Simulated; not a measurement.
## V_O (site 2) in TiAl2O5 (Cmcm), charge +1

How does the lattice of TiAl2O5 (Cmcm) respond to V_O (site 2) at charge +1, and which states lie at the filling edge? The model is a cell of 128 host atoms with 1 O taken out.

Program: an electronic-structure code. Level of theory: plane-wave PAW DFT, PBEsol; relaxation and single points of a defect supercell at fixed charge in a uniform background. Results are calculated unless marked as measured.

**1. Set-up**

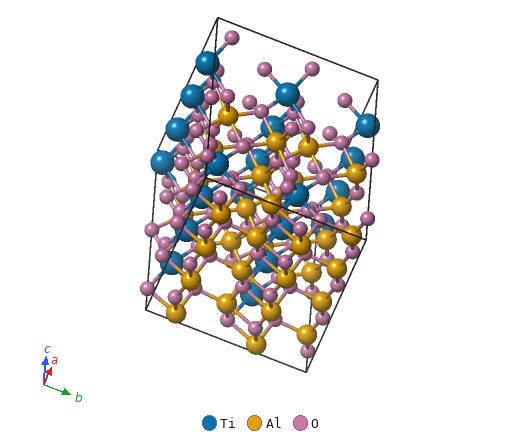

Start, viewed from a free direction; titanium blue, aluminium orange, oxygen pink. Bonds to atoms that aren't drawn are left out. Some periodic images of atoms are drawn too.

The cell holds 127 atoms: 16 Ti, 32 Al and 79 O. Its edges and angles: a = 14.415 Å, b = 10.030 Å, c = 9.641 Å, α = 90.0°, β = 90.0°, γ = 111.1°. It derives from TiAl2O5 (space group Cmcm). Nearest the centre at fractional (0.547, 0.688, 0.433): Al54 at 1.86 Å, Al86 at 1.86 Å, Al85 at 2.00 Å, Ti81 at 2.13 Å, O57 at 2.50 Å, O89 at 2.50 Å, O94 at 2.55 Å, O61 at 2.56 Å. The cell carries charge +1.

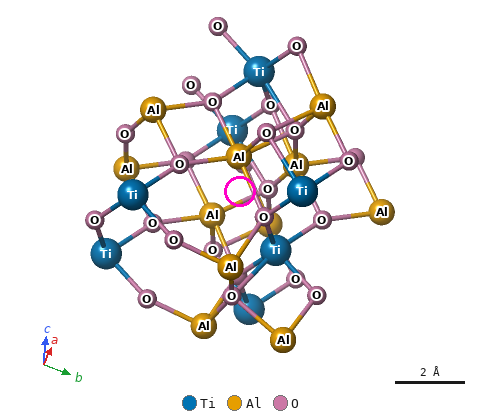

The atoms within 5 Å of the centre. A ring marks the centre wherever it is empty.

Known beforehand: the electronic dielectric constant, (4.04, 4.01, 4.42), and the static one, (10.47, 9.50, 23.16), from a response run on this crystal (DFPT, PBEsol) at that run's own cell.

The cell's shortest repeat is 9.6 Å.

Spin is on, and the cell's moment is fixed at 1 μB.

**2. Relaxing the atoms, PBEsol**

Each atom starts 0.03 Å or so off its site in a random direction. Forces are taken at the zone centre alone. The cell holds 1 electron fewer than the neutral one, with a uniform background that keeps it neutral on the whole. The electron count is odd, so at least one spin is unpaired; this run locks the moment at 1 μB.

The input, qp1_M1.relax_smeared/input.yaml:

```yaml
crystal:
  lattice:
    - [-3.60384442, 0.0, 0.0]
    - [1.80192221, -4.68023233, 0.0]
    - [0.0, 0.0, 9.64149422]
  atoms:
    - { symbol: Ti, position: [0.31511455, 0.6302291, 0.25] }
    - { symbol: Ti, position: [0.68488545, 0.3697709, 0.75] }
    - { symbol: Al, position: [0.3592375, 0.71847499, 0.94385021] }
    - { symbol: Al, position: [0.6407625, 0.28152501, 0.05614979] }
    - { symbol: Al, position: [0.3592375, 0.71847499, 0.55614979] }
    - { symbol: Al, position: [0.6407625, 0.28152501, 0.44385021] }
    - { symbol: O, position: [0.18764941, 0.37529883, 0.06674334] }
    - { symbol: O, position: [0.81235059, 0.62470117, 0.93325666] }
    - { symbol: O, position: [0.81235059, 0.62470117, 0.56674334] }
    - { symbol: O, position: [0.18764941, 0.37529883, 0.43325666] }
    - { symbol: O, position: [0.4553213, 0.91064261, 0.11760341] }
    - { symbol: O, position: [0.5446787, 0.08935739, 0.88239659] }
    - { symbol: O, position: [0.7357844, 0.47156881, 0.25] }
    - { symbol: O, position: [0.2642156, 0.52843119, 0.75] }
    - { symbol: O, position: [0.4553213, 0.91064261, 0.38239659] }
    - { symbol: O, position: [0.5446787, 0.08935739, 0.61760341] }
  supercell: [4, 2, 1]
  defects: [{ vacancy: 89 }]
total_charge: 1
basis:
  ecutwfc: 420
  xc_grid: 2
hamiltonian:
  xc: pbesol
kpoints:
  mp_grid: { grid: [1, 1, 1] }
magnetization:
  spin_polarized: true
  initial_magnetization: 1
  spin_locking: { lock_magnetization: hard }
scf:
  occupations: { method: fermi_dirac, width: 0.01 }
  max_iter: 80
output:
  forces: true
  charged_corrections: { epsilon: [4.04, 4.01, 4.42], static_epsilon: [10.47, 9.5, 23.16] }
relax:
  f_tol: 0.01
  max_steps: 80
  random_displacement: { amplitude: 0.03, seed: 7 }
checkpoint:
  write: "../qp1_M1.relax_smeared.run"
  compress: false
  write_wavefunctions: true
  write_every: 100000
```

Launch:

```
$ dft run input.yaml --threads 4 --pin off --max-ram 15073MiB --backend cpu --events-out ev --progress --plain --runs-dir out
```

Numbers of over 12 decimals in the logs are rounded to 6 here.

The program printed:

```text
[... repeated set-up lines and file paths are left out, and long positions are rounded to six places ...]
Engine: dft, aarch64-unknown-linux-gnu
Pseudopotentials: kind: paw
Pseudopotential: Ti, paw, valence charge 12, recommended cutoff 420 eV (normal), Ti.paw
Pseudopotential: Al, paw, valence charge 3, recommended cutoff 420 eV (normal), Al.paw
Pseudopotential: O, paw, valence charge 6, recommended cutoff 420 eV (normal), O.paw
Functional definition: PBEsol
  exchange = pbesol_x
  correlation = pbesol_c
Crystal: 127 atoms, lattice volume = 1300.971 Å³
Basis set: ecut = 420 eV, 25385 PW (Γ), exchange–correlation on 200×144×144 points (8 copies of the dense FFT grid, shifted against one another)
Bands: 508, of which v1, the nominal top of the filled ones, is band 381 counted from 1 (380 counted from 0)
Symmetry: 1 space group operations
k-points: 1
Non-local potential: Ti, projectors of the file, l = 0: 3, l = 1: 2, l = 2: 3, l = 3: 1
Non-local potential: Al, projectors of the file, l = 0: 2, l = 1: 2, l = 2: 1
Non-local potential: O, projectors of the file, l = 0: 2, l = 1: 2, l = 2: 1
PAW form: soft (Blöchl's): semilocal exchange-correlation on the pseudo side does not see the compensation charge
PAW frozen core: Ti, regenerated for the run's functional, and the local potential with it (the file was generated under x = pbe(κ = 0.804, μ = 0.219515), c = pbe(β = 0.066725))
PAW frozen core: Al, regenerated for the run's functional, and the local potential with it (the file was generated under x = pbe(κ = 0.804, μ = 0.219515), c = pbe(β = 0.066725))
PAW frozen core: O, regenerated for the run's functional, and the local potential with it (the file was generated under x = pbe(κ = 0.804, μ = 0.219515), c = pbe(β = 0.066725))
PAW one-centre angular grid: Ti, 590 points (default); XC on 64 Gauss nodes
PAW one-centre angular grid: Al, 110 points (default); XC on 64 Gauss nodes
PAW one-centre angular grid: O, 110 points (default); XC on 64 Gauss nodes
Initial density: superposition of atomic densities (chi_scale 0.1, normalization cell, long waves kept (reshape's long-wave potential 0.27 eV rms))
Starting moments: Σ|m| = 1 μB on 127 of 127 sites
Initial wavefunctions: pseudopotential atomic-orbital guess
Functional: x = pbesol(κ = 0.804, μ = 0.123457), c = pbesol(β = 0.046)
SCF iter   1: F=—  HF=-100910.376219 eV  |F-HF|=—  |Δ(HF+E_count)|=         —  Δρ=4.60e-2 (↑4.60e-2 ↓4.38e-2)  dr2=1.57e2  dr2_m=4.14e-1  M=1.000 μB ∫|m|=1.055 μB  β_m=0.30  ethr=3.10e-3  ⟨swp⟩=6.0  Hψ=3954  notcnv=0  defer=206
preconditioner: auto → Resta (q_TF=auto, 2.495 Å⁻¹)  ε∞=5.4  [insulator: Δε(μ)=0.168 eV  Ē_g=12.348 eV  σ=0.010 eV  W_gap=1.00  n_scr=328 (ndim 8)  ℏωp=25.9 eV  f_vac=0.000  D(μ)=0.05/eV (n_scr^D=0)  ε∞_Penn≈5.4]
spin=Collinear: Resta preconditioning applied to the charge; magnetization (m = ρ↑ − ρ↓) channel mixes plain (no charge-response kernel on spin).
SCF iter   2: F=—  HF=-100883.309074 eV  |F-HF|=—  |Δ(HF+E_count)|=    2.71e1  Δρ=2.74e-2 (↑2.71e-2 ↓2.74e-2)  dr2=5.22e1  dr2_m=6.41e-2  M=1.000 μB ∫|m|=1.036 μB  β_m=0.45  ethr=3.10e-3  ⟨swp⟩=2.0  Hψ=1924  notcnv=0  defer=232
SCF iter   3: F=—  HF=-100871.831217 eV  |F-HF|=—  |Δ(HF+E_count)|=    1.15e1  Δρ=1.97e-2 (↑1.97e-2 ↓1.87e-2)  dr2=2.37e1  dr2_m=3.12e-2  M=1.000 μB ∫|m|=1.035 μB  β_m=0.42  ethr=3.10e-3  ⟨swp⟩=4.5  Hψ=2753  notcnv=0  defer=246
SCF iter   4: F=—  HF=-100868.807449 eV  |F-HF|=—  |Δ(HF+E_count)|=    3.02e0  Δρ=8.24e-3 (↑8.24e-3 ↓8.22e-3)  dr2=2.55e0  dr2_m=4.00e-3  M=1.000 μB ∫|m|=1.042 μB  β_m=0.54  ethr=3.10e-3  ⟨swp⟩=3.5  Hψ=2325  notcnv=0  defer=246
SCF iter   5: F=—  HF=-100868.701418 eV  |F-HF|=—  |Δ(HF+E_count)|=   1.06e-1  Δρ=4.16e-3 (↑4.16e-3 ↓4.16e-3)  dr2=1.07e0  dr2_m=4.34e-4  M=1.000 μB ∫|m|=1.039 μB  β_m=0.49  ethr=3.35e-4  ⟨swp⟩=4.5  Hψ=2138  notcnv=0  defer=247
SCF iter   6: F=—  HF=-100868.613339 eV  |F-HF|=—  |Δ(HF+E_count)|=   8.81e-2  Δρ=1.31e-3 (↑1.31e-3 ↓1.22e-3)  dr2=1.13e-1  dr2_m=3.42e-4  M=1.000 μB ∫|m|=1.052 μB  β_m=0.61  ethr=1.41e-4  ⟨swp⟩=4.0  Hψ=1213  notcnv=0  defer=247
SCF iter   7: F=—  HF=-100868.662880 eV  |F-HF|=—  |Δ(HF+E_count)|=   4.95e-2  Δρ=5.62e-4 (↑5.62e-4 ↓5.57e-4)  dr2=2.30e-2  dr2_m=2.66e-5  M=1.000 μB ∫|m|=1.039 μB  β_m=0.77  ethr=1.49e-5  ⟨swp⟩=4.0  Hψ=1591  notcnv=0  defer=247
SCF iter   8: F=—  HF=-100868.687052 eV  |F-HF|=—  |Δ(HF+E_count)|=   2.42e-2  Δρ=4.50e-4 (↑4.50e-4 ↓4.40e-4)  dr2=1.20e-2  dr2_m=3.05e-5  M=1.000 μB ∫|m|=1.037 μB  β_m=0.69  ethr=3.02e-6  ⟨swp⟩=3.0  Hψ=1424  notcnv=0  defer=247
SCF iter   9: F=—  HF=-100868.688307 eV  |F-HF|=—  |Δ(HF+E_count)|=   1.26e-3  Δρ=2.09e-4 (↑2.09e-4 ↓1.80e-4)  dr2=2.49e-3  dr2_m=2.26e-5  M=1.000 μB ∫|m|=1.037 μB  β_m=0.71  ethr=1.58e-6  ⟨swp⟩=3.5  Hψ=1506  notcnv=0  defer=247
SCF iter  10: F=—  HF=-100868.689978 eV  |F-HF|=—  |Δ(HF+E_count)|=   1.67e-3  Δρ=1.03e-4 (↑1.03e-4 ↓8.79e-5)  dr2=4.86e-4  dr2_m=7.27e-6  M=1.000 μB ∫|m|=1.037 μB  β_m=0.65  ethr=3.27e-7  ⟨swp⟩=2.0  Hψ=1474  notcnv=0  defer=247
SCF iter  11: F=—  HF=-100868.690035 eV  |F-HF|=—  |Δ(HF+E_count)|=   5.67e-5  Δρ=3.35e-5 (↑3.10e-5 ↓3.35e-5)  dr2=5.07e-5  dr2_m=1.44e-6  M=1.000 μB ∫|m|=1.037 μB  β_m=0.70  ethr=6.39e-8  ⟨swp⟩=2.0  Hψ=1537  notcnv=0  defer=247
SCF iter  12: F=—  HF=-100868.690055 eV  |F-HF|=—  |Δ(HF+E_count)|=   1.98e-5  Δρ=2.43e-5 (↑2.43e-5 ↓2.08e-5)  dr2=2.63e-5  dr2_m=2.45e-7  M=1.000 μB ∫|m|=1.037 μB  β_m=0.64  ethr=6.67e-9  ⟨swp⟩=2.0  Hψ=1530  notcnv=0  defer=247
SCF iter  13: F=-100868.690061 eV  HF=-100868.690060 eV  |F-HF|=9.77e-7  |Δ(HF+E_count)|=   5.13e-6  Δρ=6.46e-6 (↑6.46e-6 ↓6.13e-6)  dr2=2.24e-6  dr2_m=9.74e-9  M=1.000 μB ∫|m|=1.037 μB  ethr=3.29e-10  ⟨swp⟩=2.0  Hψ=3142  notcnv=0
SCF 1 converged in 13 iterations: F = -100868.690061 eV  dr2 = 2.24e-6
  greatest PAW one-centre occupation: 0.999 electrons in one spin orbital (limit 2), on the Ti atom at site 65 (counted from 0), in its partial waves of l = 0
relax step   1: F+E_penalty+E_count = -100868.69006086 eV  Δ(F+E_penalty+E_count) = +0.000e0 eV  max|allowed force component| = 2.664e0 eV/Å  Δτ_max = 0.0000 Å  (13 SCF iters, dr2 threshold 2.50e-6 eV, accepted)
[... the SCF cycles and remarks between the steps are left out from here to the last step ...]
relax step   2: F+E_penalty+E_count = -100870.03465137 eV  Δ(F+E_penalty+E_count) = -1.345e0 eV  max|allowed force component| = 1.348e0 eV/Å  Δτ_max = 0.0823 Å  (6 SCF iters, dr2 threshold 1.00e-4 eV, accepted)
relax step   3: F+E_penalty+E_count = -100870.66929532 eV  Δ(F+E_penalty+E_count) = -6.346e-1 eV  max|allowed force component| = 2.989e-1 eV/Å  Δτ_max = 0.1081 Å  (8 SCF iters, dr2 threshold 1.00e-4 eV, accepted)
relax step   4: F+E_penalty+E_count = -100870.69338976 eV  Δ(F+E_penalty+E_count) = -2.409e-2 eV  max|allowed force component| = 1.220e-1 eV/Å  Δτ_max = 0.0278 Å  (7 SCF iters, dr2 threshold 5.58e-6 eV, accepted)
relax step   5: F+E_penalty+E_count = -100870.69699882 eV  Δ(F+E_penalty+E_count) = -3.609e-3 eV  max|allowed force component| = 2.382e-2 eV/Å  Δτ_max = 0.0115 Å  (7 SCF iters, dr2 threshold 9.31e-7 eV, accepted)
SCF iter   1: F=—  HF=-100870.696158 eV  |F-HF|=—  |Δ(HF+E_count)|=         —  Δρ=7.77e-5 (↑7.77e-5 ↓7.63e-5)  dr2=2.23e-4  dr2_m=2.14e-6  M=1.000 μB ∫|m|=1.067 μB  β_m=0.30  ethr=3.80e-7  ⟨swp⟩=4.0  Hψ=2313  notcnv=0  defer=227
SCF iter   2: F=—  HF=-100870.696144 eV  |F-HF|=—  |Δ(HF+E_count)|=   1.49e-5  Δρ=5.46e-5 (↑5.46e-5 ↓5.34e-5)  dr2=1.08e-4  dr2_m=1.21e-6  M=1.000 μB ∫|m|=1.067 μB  β_m=0.61  ethr=2.93e-8  ⟨swp⟩=1.5  Hψ=1171  notcnv=0  defer=227
SCF iter   3: F=—  HF=-100870.696108 eV  |F-HF|=—  |Δ(HF+E_count)|=   3.52e-5  Δρ=2.15e-5 (↑2.15e-5 ↓2.04e-5)  dr2=2.49e-5  dr2_m=9.75e-8  M=1.000 μB ∫|m|=1.067 μB  β_m=0.54  ethr=1.42e-8  ⟨swp⟩=2.0  Hψ=1511  notcnv=0  defer=227
SCF iter   4: F=—  HF=-100870.697225 eV  |F-HF|=—  |Δ(HF+E_count)|=   1.12e-3  Δρ=5.55e-6 (↑5.55e-6 ↓5.45e-6)  dr2=1.62e-6  dr2_m=5.83e-9  M=1.000 μB ∫|m|=1.067 μB  β_m=0.58  ethr=3.28e-9  ⟨swp⟩=2.0  Hψ=1511  notcnv=0  defer=227
SCF iter   5: F=—  HF=-100870.697225 eV  |F-HF|=—  |Δ(HF+E_count)|=   1.02e-7  Δρ=2.65e-6 (↑2.65e-6 ↓2.64e-6)  dr2=3.52e-7  dr2_m=3.02e-9  M=1.000 μB ∫|m|=1.067 μB  β_m=0.63  ethr=2.12e-10  ⟨swp⟩=2.0  Hψ=1509  notcnv=0  defer=227
iter 6 did not close the SCF: its close was put off for a magnetic moment that had not settled (scf_convergence_deferred on its scf_iter line)
SCF iter   6: F=-100870.697225 eV  HF=-100870.697225 eV  |F-HF|=1.30e-8  |Δ(HF+E_count)|=   1.85e-8  Δρ=1.04e-6 (↑1.04e-6 ↓1.02e-6)  dr2=5.58e-8  dr2_m=9.73e-10  M=1.000 μB ∫|m|=1.067 μB  β_m=0.65  ethr=1.31e-11  ⟨swp⟩=3.5  Hψ=2542  notcnv=0
SCF iter   7: F=-100870.697225 eV  HF=-100870.697225 eV  |F-HF|=9.08e-9  |Δ(HF+E_count)|=   1.19e-8  Δρ=6.11e-7 (↑6.11e-7 ↓5.75e-7)  dr2=1.99e-8  dr2_m=2.50e-10  M=1.000 μB ∫|m|=1.067 μB  ethr=7.33e-12  ⟨swp⟩=1.0  Hψ=2548  notcnv=0
SCF 6 converged in 7 iterations: F = -100870.697225 eV  dr2 = 1.99e-8
relax step   6: F+E_penalty+E_count = -100870.69722495 eV  Δ(F+E_penalty+E_count) = -2.261e-4 eV  max|allowed force component| = 7.396e-3 eV/Å  Δτ_max = 0.0030 Å  (7 SCF iters, accepted)
NSCF: frozen V_eff on 1 k-points
the band table was solved once a step of the walk had ended and its energy, with any forces and stress, was formed, with the checks that follow a solve (4193 applications of the Hamiltonian). They found nothing against the state; [...]
SCF converged after 7 iterations
Stability checked in part: among states of this total moment the steps that led to this state did not find it unstable. No probe was made; neither looks for a lower state of another moment (fixed_total_moment; see scf.lower_state_search)
Magnetization: 1.0000 μB (381.0000 up, 380.0000 down)
Absolute magnetization: 1.0698 μB (∫|ρ↑−ρ↓|, with the PAW one-centre terms)
Spin contamination: 0.0023 ħ² per cell (⟨S²⟩ above its minimum at these occupations)
Per-site moments (μB) at R_I (Å): [(0.00112669, 0.754906), (0.00018827, 0.752530), (2.977977529292353e-5, 0.756664), [... 124 left out ...]
Free energy (F): -100870.697225 eV
Harris-Foulkes:  -100870.697225 eV  (|F-HF|=9.08e-9)
Internal energy: -100870.697225 eV  (E = F + TS)
E sigma→0 (E₀):  -100870.697225 eV
Fermi energy:    9.558174 (↑ 9.558787, ↓ 8.290989) eV
--- Per-component energies (eV) ---
  E_band       = -3758.363962
  E_kinetic    = 19188.136854
  E_local      = -49305.533626  (includes V_loc(G=0)·N_el)
  E_nonlocal   = 4171.083970
  E_hartree    = 19101.823784
  E_xc         = -8648.940076
  E_vxc        = -10378.459274  (∫ρ·V_xc dr)
  E_paw        = -42937.386217  (= ΣΔE_a)
  E_vpaw       = -5637.437933  (= ΣTr[D̂ρ^β])
  E_aug_tail   = 0.198106  (compensation charges beyond the density's cutoff)
  E_ewald      = -42445.710363
  E_core_change = 5.630343  (= ΣΔE_core)
  E_smearing   = -0.000000  (= −TS)
  E_closure    = 0.000000  (closes the sum)
  E_deformation_potential = 16.959090  (in the stress; not in F)
  Σ components = -100870.697225   (vs F -100870.697225, Δ=0.00e0)
--- Forces (eV/Å), atoms counted from 1 ---
  atom   1  Ti     0.00166821     0.00020056     0.00059602
  atom   2  Ti     0.00036793     0.00012402    -0.00071355
  [... 51 atoms left out ...]
  atom  54  Al    -0.00137652    -0.00156416     0.00339108
  [... 2 atoms left out ...]
  atom  57  O     -0.00050177    -0.00222887    -0.00253849
  [... 3 atoms left out ...]
  atom  61  O     -0.00552650     0.00161153     0.00307563
  [... 2 atoms left out ...]
  atom  64  O      0.00002724    -0.00006177    -0.00188972
  [... 16 atoms left out ...]
  atom  81  Ti    -0.00348648    -0.00359412    -0.00552398
  [... 3 atoms left out ...]
  atom  85  Al    -0.00137374    -0.00438854     0.00187234
  atom  86  Al    -0.00739603     0.00229342     0.00144456
  [... 2 atoms left out ...]
  atom  89  O      0.00351593     0.00240681    -0.00164387
  [... 2 atoms left out ...]
  atom  92  O      0.00637285     0.00176520     0.00085140
  [... 1 atom left out ...]
  atom  94  O      0.00297755     0.00011838    -0.00103560
  [... 33 atoms left out ...]
  max |Σ_I F_I| component: 6.48e-5 eV/Å
--- Charged-cell corrections in eV (Makov–Payne, q = +1.000 e, ε = [10.470, 9.500, 23.160]) ---
  F (periodic)     = -100870.697225  (uncorrected; the corrections below are reported, never added to it)
  E_corr1          = +0.119534  (monopole, q²α_M/2ε̄L, of the cell on which ε is isotropic)
  F Makov-Payne    = -100870.577691  (F + E_corr1; no measured alignment; for a localised charge, not one spread in a band: unchecked)
  no potential alignment in this run, which stands beside a crystal: run the host's input off dft write-host-input, and read the two finished runs by dft place-levels (neither reads a slab, a wire or a sheet, whose cell leaves a vacuum)
--- Band table (eV) ---
  k-point 0 ↑: bands = ["-49.2662", "-49.2585", "-49.2294", "-49.2170", [... 500 left out ...] "17.3862", "17.3960", "17.4958", "17.5541"]
  k-point 0 ↓: bands = ["-49.2334", "-49.2232", "-49.2129", "-49.1948", [... 500 left out ...] "17.3989", "17.4096", "17.5544", "17.5869"]
--- Relaxed structure (6 steps of the walk, 6 accepted, 0 SCFs on fresh bases) ---
  F+E_penalty+E_count = -100870.69722495 eV   max|allowed force component| = 7.396e-3 eV/Å
  atoms:
    - { symbol: Ti, position: [0.078730, 0.315263, 0.250188] }
    - { symbol: Ti, position: [0.170765, 0.184160, 0.749597] }
    [... 51 atoms left out ...]
    - { symbol: Al, position: [0.400687, 0.635810, 0.442618] }
    [... 2 atoms left out ...]
    - { symbol: O, position: [0.456845, 0.803080, 0.557374] }
    [... 3 atoms left out ...]
    - { symbol: O, position: [0.436110, 0.730920, 0.261616] }
    [... 2 atoms left out ...]
    - { symbol: O, position: [0.389233, 0.543042, 0.615138] }
    [... 16 atoms left out ...]
    - { symbol: Ti, position: [0.579476, 0.818474, 0.245747] }
    [... 3 atoms left out ...]
    - { symbol: Al, position: [0.592654, 0.871649, 0.568186] }
    - { symbol: Al, position: [0.667436, 0.637615, 0.442502] }
    [... 2 atoms left out ...]
    - { symbol: O, position: [0.695038, 0.804835, 0.557691] }
    [... 2 atoms left out ...]
    - { symbol: O, position: [0.679816, 0.732428, 0.261077] }
    [... 1 atom left out ...]
    - { symbol: O, position: [0.611967, 0.949090, 0.387470] }
    [... 33 atoms left out ...]
```

Elapsed: 3.3 min, on 4 threads of Arm Neoverse V2, shared host; peak memory 3.9 GiB; 13 min of CPU time.

Step by step:

```csv
step,energy less that of the first step (eV),largest force component (eV/Å)
1,0.0000,2.6638
2,-1.3446,1.3483
3,-1.9792,0.2989
4,-2.0033,0.1220
5,-2.0069,0.0238
6,-2.0072,0.0074
```

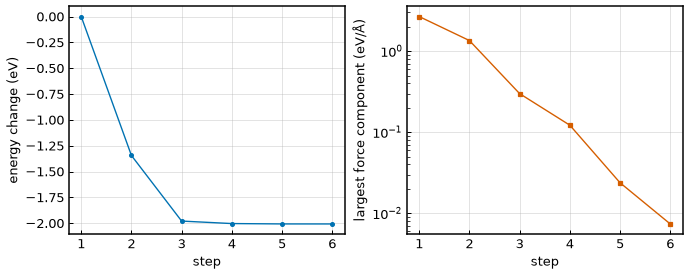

Energy and largest force along the relaxation.

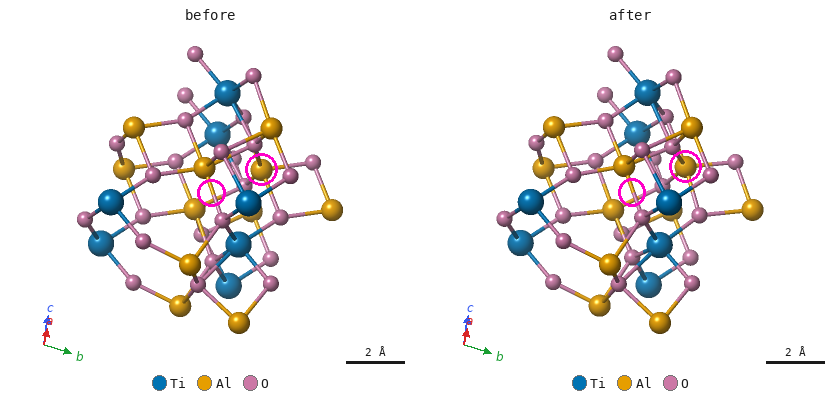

Before and after: the atoms that start within 5 Å of the centre. Al85, which moves most, is ringed if it is among them. A ring with no atom in it marks the empty centre.

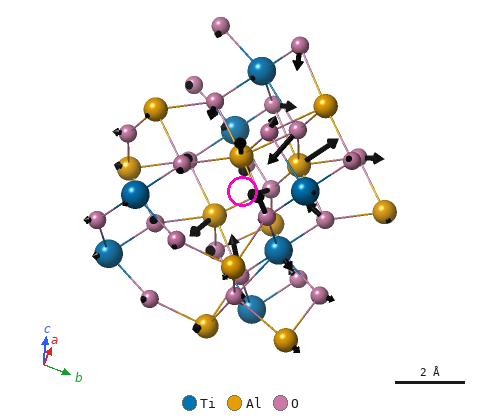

Displacements in the relaxation from the typed sites near the centre, exaggerated; the longest in the cell stands for 0.16 Å. A ring marks the centre wherever it is empty.

The atoms that moved most (Å, from the sites as typed, ahead of the random displacement):

| atom | dx | dy | dz | length |
| --- | --- | --- | --- | --- |
| Al85 | 0.003 | -0.116 | 0.116 | 0.164 |
| O57 | -0.088 | 0.087 | -0.091 | 0.154 |
| O89 | 0.088 | 0.071 | -0.088 | 0.143 |
| O61 | -0.049 | 0.046 | 0.112 | 0.130 |
| Al54 | 0.118 | 0.047 | -0.012 | 0.128 |
| Al86 | -0.116 | 0.030 | -0.013 | 0.121 |
| O92 | 0.047 | 0.032 | 0.106 | 0.121 |
| Ti66 | -0.001 | -0.075 | 0.027 | 0.079 |

The largest force component ends at 0.0074 eV/Å, within the tolerance of 0.01 eV/Å. The energy fell by 2.01 eV, counted from the randomly displaced start.

Neighbours of the ideal centre at the end:

| atom | distance (Å) |
| --- | --- |
| Al86 | 1.976 |
| Al54 | 1.983 |
| Al85 | 2.158 |
| Ti81 | 2.184 |
| O57 | 2.353 |
| O89 | 2.362 |
| O61 | 2.445 |
| O92 | 2.451 |
| O94 | 2.487 |

(Continued in part 2 of 2.)

[Logs are printed without paths, hosts, clocks, repeated set-up lines and the standing remarks that a program may print on its own settings, such as how far it seeks lower states.]

[Hosts, paths, dates, database ids (printed as entryN), source tags and the programs' standing remarks are cut or masked in the printed files.]

[A defect's name tells the site on which it was built; relaxed atoms can leave that site.]

[For some hosts the program warned that the k-mesh of the response run may be too coarse for force constants and the static dielectric constant; such warnings are not shown here.]
